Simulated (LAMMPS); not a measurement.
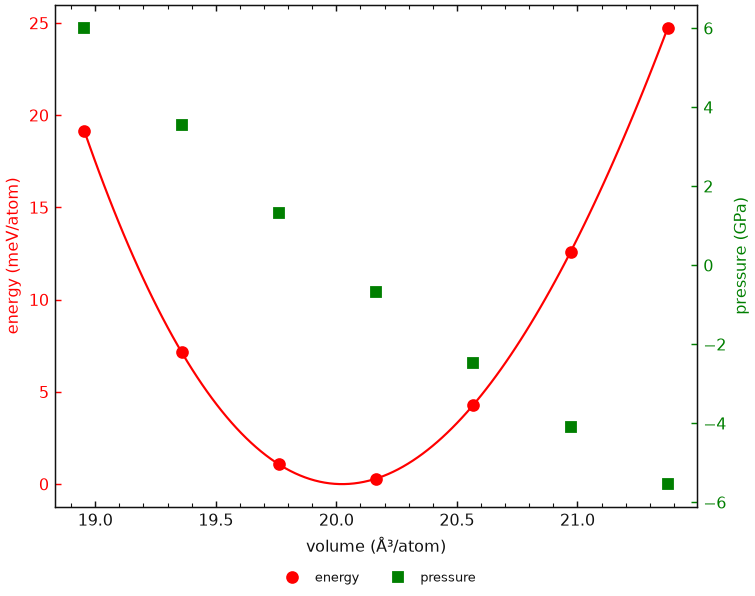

The plot gives the computed energy and pressure against volume for Si, space group Fd-3m (No. 227).

Cell as given: a = 3.849 Å, b = 3.849 Å, c = 3.849 Å, α = 60.00°, β = 60.00°, γ = 60.00°; 2 atoms.

Computed with LAMMPS 22 Jul 2025 update 4: interatomic potential or force field; energies at scaled volumes of the given cell, shape and fractions fixed unless a setting frees them, counted from the fit's minimum, third-order Birch-Murnaghan fit.

method MEAM; potentials SiC.meam.

### What equilibrium volume and bulk modulus follow from the curve?

A third-order Birch–Murnaghan fit gives V0 = 20.02 Å³/atom, B0 = 97.6 GPa and B′ = 4.3.

### What does the pressure do across the range?

It falls from 6.01 GPa at volume 18.95 Å³/atom to −5.54 GPa at 21.37 Å³/atom, and changes sign near 20.03 Å³/atom.

Cost: the LAMMPS run behind this took 0.09 s (wall time) on one thread of Arm Neoverse V1. The command was `lmp -in in.lammps -log none -nocite`. The host was shared with other jobs.
